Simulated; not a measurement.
# TaAlO4 (C2/m): the host for defect calculations

Aim: the runs on the perfect crystal TaAlO4 (C2/m) that a defect calculation needs first.

Calculated with an electronic-structure code; plane-wave PAW DFT, LDA; relaxation of the defect-free supercell from its symmetric sites, in the first sound run; inputs show where later runs differ.

## (1) The starting structure

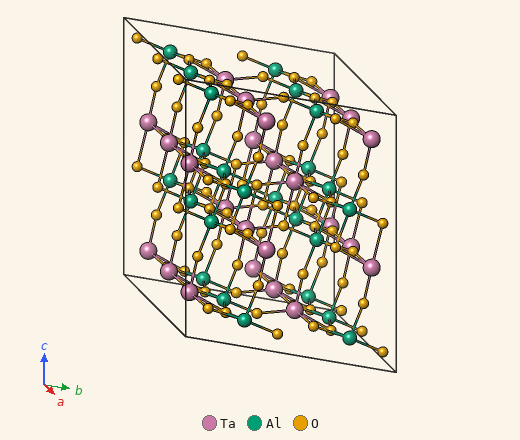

The starting structure, seen slightly off an axis (tantalum pink, aluminium teal, oxygen orange).

The cell holds 144 atoms: 24 Ta, 24 Al and 96 O. Cell: a = 11.250 Å, b = 12.622 Å, c = 12.806 Å, α = 106.9°, β = 90.0°, γ = 107.3°.

## (2) Defect free supercell relaxed from its symmetric sites

This cell, the one that will hold the defects, is built from the relaxed host. Its coarser k-points can move the atoms a little, so it is relaxed from the symmetric sites, as the reference for the test of stability.

Contents of pristine.symmetric/input.yaml:

```yaml
crystal:
  lattice:
    - [0.0, -11.2497219756, 0.0]
    - [-12.0517728624, 3.7499073252, -0.0020329923]
    - [3.9027782187, 0.0, -12.1971294045]
  atoms:
    - { symbol: Ta, position: [0.2980209542, 0.3940628625, 0.3840099074] }
    - { symbol: Ta, position: [0.0353123792, 0.1059371375, 0.1159900926] }
    - { symbol: Al, position: [0.2663918285, 0.2991754854, 0.0895154761] }
    - { symbol: Al, position: [0.0669415049, 0.2008245146, 0.4104845239] }
    - { symbol: O, position: [0.119316348, 0.357949044, 0.3990185498] }
    - { symbol: O, position: [0.2140169853, 0.142050956, 0.1009814502] }
    - { symbol: O, position: [0.3140600097, 0.4421800292, 0.0669898397] }
    - { symbol: O, position: [0.0192733236, 0.0578199708, 0.4330101603] }
    - { symbol: O, position: [0.0471194971, 0.1413584912, 0.2631543606] }
    - { symbol: O, position: [0.2862138363, 0.3586415088, 0.2368456394] }
    - { symbol: O, position: [0.087542348, 0.262627044, 0.0710823108] }
    - { symbol: O, position: [0.2457909853, 0.237372956, 0.4289176892] }
    - { symbol: Ta, position: [0.2980209542, 0.3940628625, 0.8840099074] }
    - { symbol: Ta, position: [0.0353123792, 0.1059371375, 0.6159900926] }
    - { symbol: Al, position: [0.2663918285, 0.2991754854, 0.5895154761] }
    - { symbol: Al, position: [0.0669415049, 0.2008245146, 0.9104845239] }
    - { symbol: O, position: [0.119316348, 0.357949044, 0.8990185498] }
    - { symbol: O, position: [0.2140169853, 0.142050956, 0.6009814502] }
    - { symbol: O, position: [0.3140600097, 0.4421800292, 0.5669898397] }
    - { symbol: O, position: [0.0192733236, 0.0578199708, 0.9330101603] }
    - { symbol: O, position: [0.0471194971, 0.1413584912, 0.7631543606] }
    - { symbol: O, position: [0.2862138363, 0.3586415088, 0.7368456394] }
    - { symbol: O, position: [0.087542348, 0.262627044, 0.5710823109] }
    - { symbol: O, position: [0.2457909853, 0.237372956, 0.9289176892] }
    - { symbol: Ta, position: [0.2980209542, 0.8940628625, 0.3840099074] }
    - { symbol: Ta, position: [0.0353123792, 0.6059371375, 0.1159900926] }
    - { symbol: Al, position: [0.2663918285, 0.7991754853, 0.0895154761] }
    - { symbol: Al, position: [0.0669415049, 0.7008245147, 0.4104845239] }
    - { symbol: O, position: [0.119316348, 0.857949044, 0.3990185498] }
    - { symbol: O, position: [0.2140169853, 0.642050956, 0.1009814502] }
[... 108 atom lines left out ...]
    - { symbol: O, position: [0.9807266764, 0.9421800292, 0.5669898397] }
    - { symbol: O, position: [0.6859399903, 0.5578199708, 0.9330101603] }
    - { symbol: O, position: [0.7137861637, 0.6413584912, 0.7631543606] }
    - { symbol: O, position: [0.9528805029, 0.8586415088, 0.7368456394] }
    - { symbol: O, position: [0.7542090147, 0.762627044, 0.5710823109] }
    - { symbol: O, position: [0.912457652, 0.737372956, 0.9289176892] }
basis:
  ecutwfc: 420
  xc_grid: 2
hamiltonian:
  xc: lda
kpoints:
  mp_grid: { grid: [1, 1, 1] }
scf:
  occupations: { method: fermi_dirac, width: 0.01 }
  max_iter: 80
output:
  forces: true
relax:
  f_tol: 0.01
  max_steps: 60
  escape_saddle: false
checkpoint:
  write: "../pristine.symmetric.run"
  compress: false
  write_wavefunctions: false
  write_every: 100000
```

The run is started by

```sh
$ dft run input.yaml --threads 4 --pin off --max-ram 15073MiB --backend cpu --events-out ev --progress --plain --runs-dir out
```

Numbers of over 12 decimals in the logs are rounded to 6 here.

The program printed:

```text
[... repeated set-up lines and file paths are left out, and long positions are rounded to six places ...]
Engine: dft, aarch64-unknown-linux-gnu
Pseudopotentials: kind: paw
Pseudopotential: Ta, paw, valence charge 13, recommended cutoff 420 eV (normal), Ta.paw
Pseudopotential: Al, paw, valence charge 3, recommended cutoff 420 eV (normal), Al.paw
Pseudopotential: O, paw, valence charge 6, recommended cutoff 420 eV (normal), O.paw
Functional definition: SPW92
  exchange = slater_x
  correlation = pw_c
Crystal: 144 atoms, lattice volume = 1653.765 Å³
Basis set: ecut = 420 eV, 32329 PW (Γ), exchange–correlation on 160×180×180 points (8 copies of the dense FFT grid, shifted against one another)
Bands: 624, of which v1, the nominal top of the filled ones, is band 480 counted from 1 (479 counted from 0)
Symmetry: 24 space group operations
Space group: C2/m (ITA 12), of the structure as read, at distance tolerance 1.2e-4 Å
k-points: 1
Non-local potential: Ta, projectors of the file, l = 0: 3, l = 1: 2, l = 2: 2, l = 3: 1
Non-local potential: Al, projectors of the file, l = 0: 2, l = 1: 2, l = 2: 1
Non-local potential: O, projectors of the file, l = 0: 2, l = 1: 2, l = 2: 1
PAW form: soft (Blöchl's): semilocal exchange-correlation on the pseudo side does not see the compensation charge
PAW frozen core: Ta, regenerated for the run's functional, and the local potential with it (the file was generated under x = pbe(κ = 0.804, μ = 0.219515), c = pbe(β = 0.066725))
PAW frozen core: Al, regenerated for the run's functional, and the local potential with it (the file was generated under x = pbe(κ = 0.804, μ = 0.219515), c = pbe(β = 0.066725))
PAW frozen core: O, regenerated for the run's functional, and the local potential with it (the file was generated under x = pbe(κ = 0.804, μ = 0.219515), c = pbe(β = 0.066725))
PAW one-centre angular grid: Ta, 590 points (default); XC on 64 Gauss nodes
PAW one-centre angular grid: Al, 110 points (default); XC on 64 Gauss nodes
PAW one-centre angular grid: O, 110 points (default); XC on 64 Gauss nodes
Initial density: superposition of atomic densities (neutral atoms: chi_scale 0, normalization atom), corrected by the library's trained network
Initial wavefunctions: pseudopotential atomic-orbital guess
Functional: x = slater, c = lda
SCF iter   1: F=—  HF=-298191.317483 eV  |F-HF|=—  |Δ(HF+E_count)|=         —  Δρ=1.87e-2  dr2=5.55e0  ethr=1.77e-3  ⟨swp⟩=7.0  Hψ=2646  notcnv=0  defer=6
preconditioner: auto → Resta (q_TF=auto, 2.492 Å⁻¹)  ε∞=4.7  [insulator: Δε(μ)=3.919 eV  Ē_g=13.068 eV  σ=0.010 eV  W_gap=1.00  n_scr=430 (ndim 8)  ℏωp=25.3 eV  f_vac=0.096  D(μ)=0.00/eV (n_scr^D=0)  ε∞_Penn≈4.7]
SCF iter   2: F=—  HF=-298190.043672 eV  |F-HF|=—  |Δ(HF+E_count)|=    1.27e0  Δρ=5.86e-3  dr2=3.27e-1  ethr=5.79e-4  ⟨swp⟩=2.0  Hψ=1006  notcnv=0  defer=139
SCF iter   3: F=—  HF=-298189.972698 eV  |F-HF|=—  |Δ(HF+E_count)|=   7.10e-2  Δρ=2.30e-3  dr2=5.19e-2  ethr=3.41e-5  ⟨swp⟩=2.0  Hψ=802  notcnv=0  defer=139
SCF iter   4: F=—  HF=-298189.961922 eV  |F-HF|=—  |Δ(HF+E_count)|=   1.08e-2  Δρ=1.11e-3  dr2=1.77e-2  ethr=5.40e-6  ⟨swp⟩=2.0  Hψ=805  notcnv=0  defer=139
SCF iter   5: F=—  HF=-298189.958052 eV  |F-HF|=—  |Δ(HF+E_count)|=   3.87e-3  Δρ=1.82e-4  dr2=6.03e-4  ethr=1.84e-6  ⟨swp⟩=2.0  Hψ=802  notcnv=0  defer=139
SCF iter   6: F=—  HF=-298189.959145 eV  |F-HF|=—  |Δ(HF+E_count)|=   1.09e-3  Δρ=1.35e-4  dr2=2.76e-4  ethr=6.28e-8  ⟨swp⟩=2.0  Hψ=869  notcnv=0  defer=139
SCF iter   7: F=—  HF=-298189.959107 eV  |F-HF|=—  |Δ(HF+E_count)|=   3.79e-5  Δρ=3.11e-5  dr2=2.54e-5  ethr=2.88e-8  ⟨swp⟩=2.0  Hψ=851  notcnv=0  defer=139
SCF iter   8: F=—  HF=-298189.959112 eV  |F-HF|=—  |Δ(HF+E_count)|=   4.88e-6  Δρ=1.36e-5  dr2=3.53e-6  ethr=2.65e-9  ⟨swp⟩=2.0  Hψ=773  notcnv=0  defer=139
SCF iter   9: F=-298189.959112 eV  HF=-298189.959113 eV  |F-HF|=6.74e-7  |Δ(HF+E_count)|=   8.34e-7  Δρ=9.30e-6  dr2=1.23e-6  ethr=2.60e-10  ⟨swp⟩=4.0  Hψ=1748  notcnv=0
SCF 1 converged in 9 iterations: F = -298189.959112 eV  dr2 = 1.23e-6
  greatest PAW one-centre occupation: 1.000 electrons in one spin orbital (limit 2), on the Ta atom at site 133 (counted from 0), in its partial waves of l = 0
relax step   1: F+E_penalty+E_count = -298189.95911185 eV  Δ(F+E_penalty+E_count) = +0.000e0 eV  max|allowed force component| = 8.460e-2 eV/Å  Δτ_max = 0.0000 Å  (9 SCF iters, dr2 threshold 2.50e-6 eV, accepted)
[... the SCF cycles and remarks between the steps are left out from here to the last step ...]
relax step   2: F+E_penalty+E_count = -298189.96666942 eV  Δ(F+E_penalty+E_count) = -7.558e-3 eV  max|allowed force component| = 4.499e-2 eV/Å  Δτ_max = 0.0034 Å  (6 SCF iters, dr2 threshold 4.47e-7 eV, accepted)
relax step   3: F+E_penalty+E_count = -298189.96953377 eV  Δ(F+E_penalty+E_count) = -2.864e-3 eV  max|allowed force component| = 1.737e-2 eV/Å  Δτ_max = 0.0034 Å  (6 SCF iters, dr2 threshold 1.26e-7 eV, accepted)
SCF iter   1: F=—  HF=-298189.968638 eV  |F-HF|=—  |Δ(HF+E_count)|=         —  Δρ=1.29e-4  dr2=2.52e-4  ethr=9.40e-8  ⟨swp⟩=2.0  Hψ=1110  notcnv=0  defer=139
SCF iter   2: F=—  HF=-298189.968544 eV  |F-HF|=—  |Δ(HF+E_count)|=   9.47e-5  Δρ=6.09e-5  dr2=4.24e-5  ethr=2.63e-8  ⟨swp⟩=2.0  Hψ=969  notcnv=0  defer=139
SCF iter   3: F=—  HF=-298189.969859 eV  |F-HF|=—  |Δ(HF+E_count)|=   1.32e-3  Δρ=2.86e-5  dr2=1.17e-5  ethr=4.42e-9  ⟨swp⟩=2.0  Hψ=797  notcnv=0  defer=139
SCF iter   4: F=—  HF=-298189.969855 eV  |F-HF|=—  |Δ(HF+E_count)|=   3.78e-6  Δρ=5.09e-6  dr2=3.77e-7  ethr=1.22e-9  ⟨swp⟩=2.0  Hψ=773  notcnv=0  defer=139
SCF iter   5: F=—  HF=-298189.969855 eV  |F-HF|=—  |Δ(HF+E_count)|=   3.58e-8  Δρ=2.76e-6  dr2=1.15e-7  ethr=1.04e-11  ⟨swp⟩=4.0  Hψ=1962  notcnv=0
SCF iter   6: F=-298189.969855 eV  HF=-298189.969855 eV  |F-HF|=2.91e-10  |Δ(HF+E_count)|=   1.91e-8  Δρ=6.00e-7  dr2=6.29e-9  ethr=1.04e-11  ⟨swp⟩=3.0  Hψ=1492  notcnv=0
SCF 4 converged in 6 iterations: F = -298189.969855 eV  dr2 = 6.29e-9
relax step   4: F+E_penalty+E_count = -298189.96985507 eV  Δ(F+E_penalty+E_count) = -3.213e-4 eV  max|allowed force component| = 8.269e-3 eV/Å  Δτ_max = 0.0007 Å  (6 SCF iters, accepted)
SCF converged after 6 iterations
Free energy (F): -298189.969855 eV
Harris-Foulkes:  -298189.969855 eV  (|F-HF|=2.91e-10)
Internal energy: -298189.969855 eV  (E = F + TS)
E sigma→0 (E₀):  -298189.969855 eV
Fermi energy:    8.680794 eV
--- Per-component energies (eV) ---
  E_band       = -6329.279468
  E_kinetic    = 26270.796792
  E_local      = -65562.407896  (includes V_loc(G=0)·N_el)
  E_nonlocal   = 5541.251340
  E_hartree    = 24269.892690
  E_xc         = -13135.488521
[...]
atom  30  O      0.00135659    -0.00037610     0.00130223
  atom  31  O     -0.00043719    -0.00010158     0.00000047
  atom  32  O      0.00043719     0.00010158    -0.00000047
  atom  33  O     -0.00233987     0.00009427     0.00339719
  atom  34  O      0.00233987    -0.00009427    -0.00339719
  atom  35  O      0.00407144     0.00040352    -0.00042752
  atom  36  O     -0.00407144    -0.00040352     0.00042752
  atom  37  Ta    -0.00103081    -0.00008788    -0.00061854
  atom  38  Ta     0.00103081     0.00008788     0.00061854
  atom  39  Al    -0.00826885     0.00016630     0.00128472
  atom  40  Al     0.00826885    -0.00016630    -0.00128472
[...]
atom 133  Ta    -0.00103081    -0.00008788    -0.00061854
  atom 134  Ta     0.00103081     0.00008788     0.00061854
  atom 135  Al    -0.00826885     0.00016630     0.00128472
  atom 136  Al     0.00826885    -0.00016630    -0.00128472
  atom 137  O     -0.00135659     0.00037610    -0.00130223
  atom 138  O      0.00135659    -0.00037610     0.00130223
  atom 139  O     -0.00043719    -0.00010158     0.00000047
  atom 140  O      0.00043719     0.00010158    -0.00000047
  atom 141  O     -0.00233987     0.00009427     0.00339719
  atom 142  O      0.00233987    -0.00009427    -0.00339719
  atom 143  O      0.00407144     0.00040352    -0.00042752
  atom 144  O     -0.00407144    -0.00040352     0.00042752
  max |Σ_I F_I| component: 1.73e-17 eV/Å
--- Relaxed structure (4 steps of the walk, 4 accepted, 0 SCFs on fresh bases) ---
  F+E_penalty+E_count = -298189.96985507 eV   max|allowed force component| = 8.269e-3 eV/Å
  atoms:
    - { symbol: Ta, position: [0.297979, 0.393944, 0.384089] }
    - { symbol: Ta, position: [0.035355, 0.106056, 0.115911] }
    - { symbol: Al, position: [0.266396, 0.299189, 0.089597] }
    - { symbol: Al, position: [0.066938, 0.200811, 0.410403] }
    - { symbol: O, position: [0.119437, 0.358315, 0.398660] }
    - { symbol: O, position: [0.213896, 0.141685, 0.101340] }
    - { symbol: O, position: [0.314059, 0.442244, 0.066988] }
    - { symbol: O, position: [0.019274, 0.057756, 0.433012] }
    - { symbol: O, position: [0.047194, 0.141562, 0.263160] }
    - { symbol: O, position: [0.286139, 0.358438, 0.236840] }
    - { symbol: O, position: [0.087575, 0.262700, 0.070885] }
    - { symbol: O, position: [0.245758, 0.237300, 0.429115] }
    - { symbol: Ta, position: [0.297979, 0.393944, 0.884089] }
    - { symbol: Ta, position: [0.035355, 0.106056, 0.615911] }
    - { symbol: Al, position: [0.266396, 0.299189, 0.589597] }
    - { symbol: Al, position: [0.066938, 0.200811, 0.910403] }
    - { symbol: O, position: [0.119437, 0.358315, 0.898660] }
    - { symbol: O, position: [0.213896, 0.141685, 0.601340] }
    - { symbol: O, position: [0.314059, 0.442244, 0.566988] }
    - { symbol: O, position: [0.019274, 0.057756, 0.933012] }
    - { symbol: O, position: [0.047194, 0.141562, 0.763160] }
    - { symbol: O, position: [0.286139, 0.358438, 0.736840] }
    - { symbol: O, position: [0.087575, 0.262700, 0.570885] }
    - { symbol: O, position: [0.245758, 0.237300, 0.929115] }
    - { symbol: Ta, position: [0.297979, 0.893944, 0.384089] }
    - { symbol: Ta, position: [0.035355, 0.606056, 0.115911] }
    - { symbol: Al, position: [0.266396, 0.799189, 0.089597] }
    - { symbol: Al, position: [0.066938, 0.700811, 0.410403] }
    - { symbol: O, position: [0.119437, 0.858315, 0.398660] }
    - { symbol: O, position: [0.213896, 0.641685, 0.101340] }
    - { symbol: O, position: [0.314059, 0.942244, 0.066988] }
    - { symbol: O, position: [0.019274, 0.557756, 0.433012] }
    - { symbol: O, position: [0.047194, 0.641562, 0.263160] }
    - { symbol: O, position: [0.286139, 0.858438, 0.236840] }
    - { symbol: O, position: [0.087575, 0.762700, 0.070885] }
    - { symbol: O, position: [0.245758, 0.737300, 0.429115] }
    - { symbol: Ta, position: [0.297979, 0.893944, 0.884089] }
    - { symbol: Ta, position: [0.035355, 0.606056, 0.615911] }
    - { symbol: Al, position: [0.266396, 0.799189, 0.589597] }
    - { symbol: Al, position: [0.066938, 0.700811, 0.910403] }
    - { symbol: O, position: [0.119437, 0.858315, 0.898660] }
    - { symbol: O, position: [0.213896, 0.641685, 0.601340] }
    - { symbol: O, position: [0.314059, 0.942244, 0.566988] }
    - { symbol: O, position: [0.019274, 0.557756, 0.933012] }
    - { symbol: O, position: [0.047194, 0.641562, 0.763160] }
    - { symbol: O, position: [0.286139, 0.858438, 0.736840] }
    - { symbol: O, position: [0.087575, 0.762700, 0.570885] }
    - { symbol: O, position: [0.245758, 0.737300, 0.929115] }
    - { symbol: Ta, position: [0.631312, 0.393944, 0.384089] }
    - { symbol: Ta, position: [0.368688, 0.106056, 0.115911] }
    - { symbol: Al, position: [0.599729, 0.299189, 0.089597] }
    - { symbol: Al, position: [0.400271, 0.200811, 0.410403] }
    - { symbol: O, position: [0.452771, 0.358315, 0.398660] }
    - { symbol: O, position: [0.547229, 0.141685, 0.101340] }
    - { symbol: O, position: [0.647393, 0.442244, 0.066988] }
    - { symbol: O, position: [0.352607, 0.057756, 0.433012] }
    - { symbol: O, position: [0.380528, 0.141562, 0.263160] }
    - { symbol: O, position: [0.619472, 0.358438, 0.236840] }
    - { symbol: O, position: [0.420908, 0.262700, 0.070885] }
    - { symbol: O, position: [0.579092, 0.237300, 0.429115] }
    - { symbol: Ta, position: [0.631312, 0.393944, 0.884089] }
    - { symbol: Ta, position: [0.368688, 0.106056, 0.615911] }
    - { symbol: Al, position: [0.599729, 0.299189, 0.589597] }
    - { symbol: Al, position: [0.400271, 0.200811, 0.910403] }
[...]
- { symbol: Ta, position: [0.631312, 0.893944, 0.384089] }
    - { symbol: Ta, position: [0.368688, 0.606056, 0.115911] }
    - { symbol: Al, position: [0.599729, 0.799189, 0.089597] }
    - { symbol: Al, position: [0.400271, 0.700811, 0.410403] }
[...]
- { symbol: Ta, position: [0.631312, 0.893944, 0.884089] }
    - { symbol: Ta, position: [0.368688, 0.606056, 0.615911] }
    - { symbol: Al, position: [0.599729, 0.799189, 0.589597] }
    - { symbol: Al, position: [0.400271, 0.700811, 0.910403] }
[...]
- { symbol: Ta, position: [0.964645, 0.393944, 0.384089] }
    - { symbol: Ta, position: [0.702021, 0.106056, 0.115911] }
    - { symbol: Al, position: [0.933062, 0.299189, 0.089597] }
    - { symbol: Al, position: [0.733604, 0.200811, 0.410403] }
[...]
- { symbol: Ta, position: [0.964645, 0.393944, 0.884089] }
    - { symbol: Ta, position: [0.702021, 0.106056, 0.615911] }
    - { symbol: Al, position: [0.933062, 0.299189, 0.589597] }
    - { symbol: Al, position: [0.733604, 0.200811, 0.910403] }
[...]
- { symbol: Ta, position: [0.964645, 0.893944, 0.384089] }
    - { symbol: Ta, position: [0.702021, 0.606056, 0.115911] }
    - { symbol: Al, position: [0.933062, 0.799189, 0.089597] }
    - { symbol: Al, position: [0.733604, 0.700811, 0.410403] }
[...]
- { symbol: O, position: [0.713861, 0.641562, 0.263160] }
    - { symbol: O, position: [0.952806, 0.858438, 0.236840] }
    - { symbol: O, position: [0.754242, 0.762700, 0.070885] }
    - { symbol: O, position: [0.912425, 0.737300, 0.429115] }
    - { symbol: Ta, position: [0.964645, 0.893944, 0.884089] }
    - { symbol: Ta, position: [0.702021, 0.606056, 0.615911] }
    - { symbol: Al, position: [0.933062, 0.799189, 0.589597] }
    - { symbol: Al, position: [0.733604, 0.700811, 0.910403] }
    - { symbol: O, position: [0.786104, 0.858315, 0.898660] }
    - { symbol: O, position: [0.880563, 0.641685, 0.601340] }
    - { symbol: O, position: [0.980726, 0.942244, 0.566988] }
    - { symbol: O, position: [0.685941, 0.557756, 0.933012] }
    - { symbol: O, position: [0.713861, 0.641562, 0.763160] }
    - { symbol: O, position: [0.952806, 0.858438, 0.736840] }
    - { symbol: O, position: [0.754242, 0.762700, 0.570885] }
    - { symbol: O, position: [0.912425, 0.737300, 0.929115] }
```

Run time: 83 s. Hardware: 4 threads of Arm Neoverse V2, shared host; peak memory 2.6 GiB.

Relaxation path:

```csv
step,energy less that of the first step (eV),largest force component (eV/Å)
1,0.0000,0.0846
2,-0.0076,0.0450
3,-0.0104,0.0174
4,-0.0107,0.0083
```

The run keeps the 24 symmetry operations that it works with, so distortions that break them were not tested.

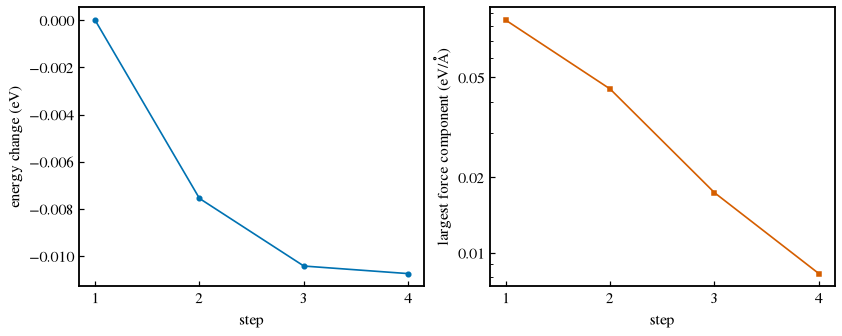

Energy and largest force along the relaxation.

First to last step the energy falls by 0.011 eV; the largest move, 0.007 Å, is that of O137 and 23 other atoms alike.

(Continued in part 2 of 2.)

[Logs are printed without paths, hosts, clocks, repeated set-up lines and the standing remarks that a program may print on its own settings, such as how far it seeks lower states.]

[Hosts, paths, dates, database ids (printed as entryN), source tags and the programs' standing remarks are cut or masked in the printed files.]

[Runs of the host that timed out are not shown.]

[For some hosts the program warned that the k-mesh of the response run may be too coarse for force constants and the static dielectric constant; such warnings are not always shown.]
